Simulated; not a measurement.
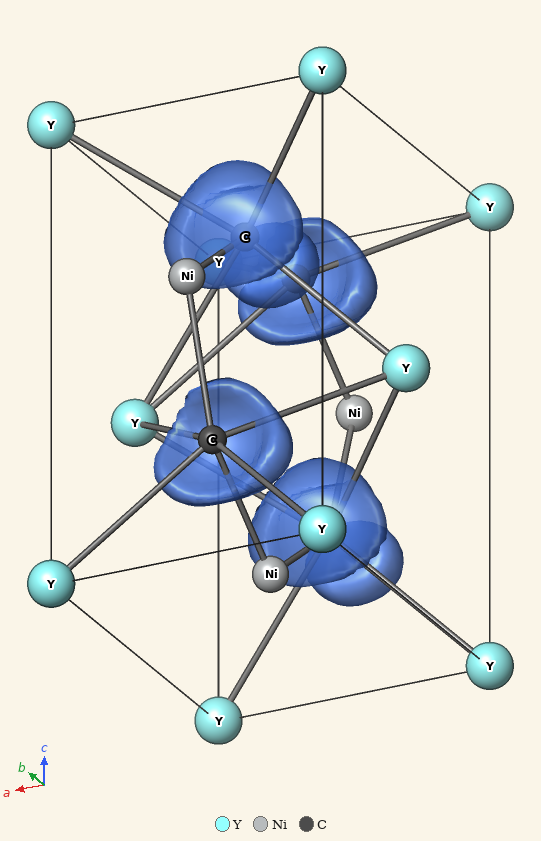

Figure 1: YNiC$_{2}$. Isosurface of the electron localisation function at 0.75 (blue), seen at an oblique angle. Only the valence region is drawn (cores and ρ < 0.01 e/Å³ removed). Sticks mark near contacts.

Space group Amm2; a structure from a database of computed crystals, not necessarily the ambient phase; computed pressure about 2 GPa in this cell; the program warned that a starting moment wasn't kept; spin-polarised, but the moments vanished.

Theory: Kohn-Sham DFT of a periodic cell, PBE, built-in PAW.

Core electrons are frozen (PAW), and the valence fields are smoothed inside the atomic spheres.

Where are the electrons localised?

Answer. At this value the surface marks out two regions between bonded C–C atoms and four regions wrapped around C (the valence shell of each), counted in one cell of 8 atoms. Any copies at cell faces, edges or corners count once. Along the contacts the grid gives the following. C–C (1.37 Å): the ELF peaks at about 0.90 between the atoms. Ni–C (1.93 Å): the ELF peaks at about 0.85 in the valence shell of C, 0.6 Å from its nucleus, and is about 0.30 at the midpoint.

Does the calculation make it a metal, or give it a gap?

Answer. It is metallic or semimetallic at this level of theory: no gap opens.

The PBE single point behind this (4 atoms in its input) took 15 s on 2 threads of Arm Neoverse V2, with a peak memory of 0.49 GiB. The command was `dft run input.yaml --threads 2 --pin off --max-ram 5120MiB --backend cpu --events-out ev --progress --plain --runs-dir out`. The host was shared, and the program was a development build.
